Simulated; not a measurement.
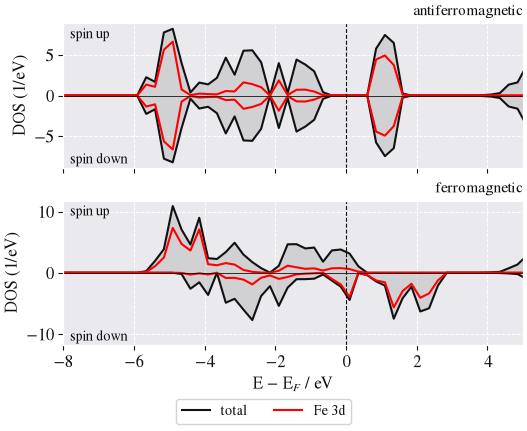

Spin-resolved densities of states of KFeS$_{2}$, space group C2/c, 8 atoms in the cell, a database entry, rescaled, in two magnetic states on the same cell (spin down negative; each from its own Fermi level). Computed with an electronic-structure code: DFT with r2SCAN, PAW plane waves, spin-polarised, 3×3×4 k mesh, 500 eV cutoff, Fermi-Dirac smearing of 0.1 eV.

Q: How does the magnetic order change the electronic structure?

A: Antiferromagnetic: net moment 0.0 μB, local moments 7.6 μB in all, gap 1.37 eV; ferromagnetic: net moment 8.1 μB, local moments 8.2 μB in all, metal.

Q: Which of these states is lowest in energy?

A: The antiferromagnetic one; the ferromagnetic state lies 147 meV an atom higher. Other orders weren't compared here.

Timing: of two timed runs behind this (inputs of 8 atoms), the shorter needed 2.3 min of wall time and the longer 2.4 min, on one thread (processor not recorded). The program was a development build.
